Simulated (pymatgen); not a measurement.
# Cd₃P₂ seen with X-rays and with neutrons

Cd₃P₂ (space group Pn3̄m, No. 224), a = 6.060 Å. The two patterns below are simulations from the same structure, for X-rays of 1.2398 Å and neutrons of 1.594 Å (without magnetic scattering). The axis d doesn’t depend on the wavelength, so lines of the same planes stand at the same place.

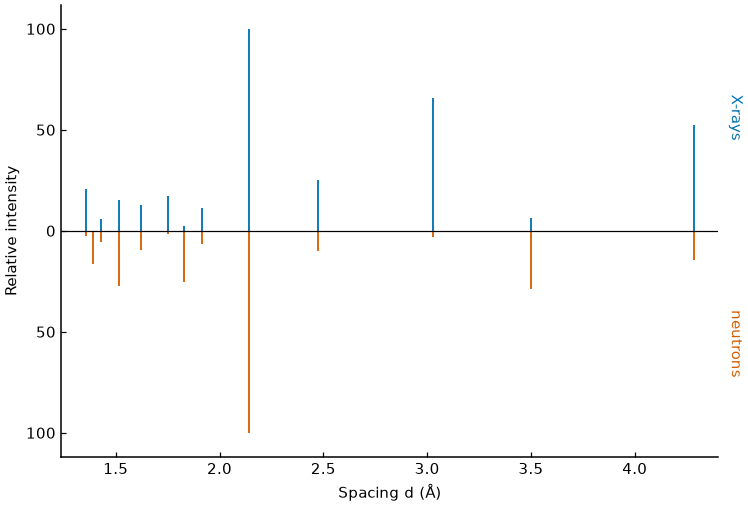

(220), at d = 2.143 Å, is the strongest line with both in the range shown. (200) goes from 66 % with X-rays to 3 % with neutrons. X-rays scatter from electrons, so Cd with 48 of them outweighs P with 15, and the atoms' scattering falls off towards small d. Neutrons scatter from nuclei, without such a fall-off, and with scattering lengths that have nothing to do with the number of electrons: 4.9 fm for Cd and 5.1 fm for P. The X-ray pattern was computed with B factors of 0.5 to 0.8 Å², the neutron pattern with the atoms at rest. Both patterns are scaled to their strongest line in the range shown; lines under about 1 % are missing.

Run times and hardware (pymatgen, Cd3P2), all on 1 thread of Arm Neoverse V2, shared host:

| run | wall time |
| --- | --- |
| X-ray powder pattern | 1.1 s |
| neutron powder pattern | 1.1 s |
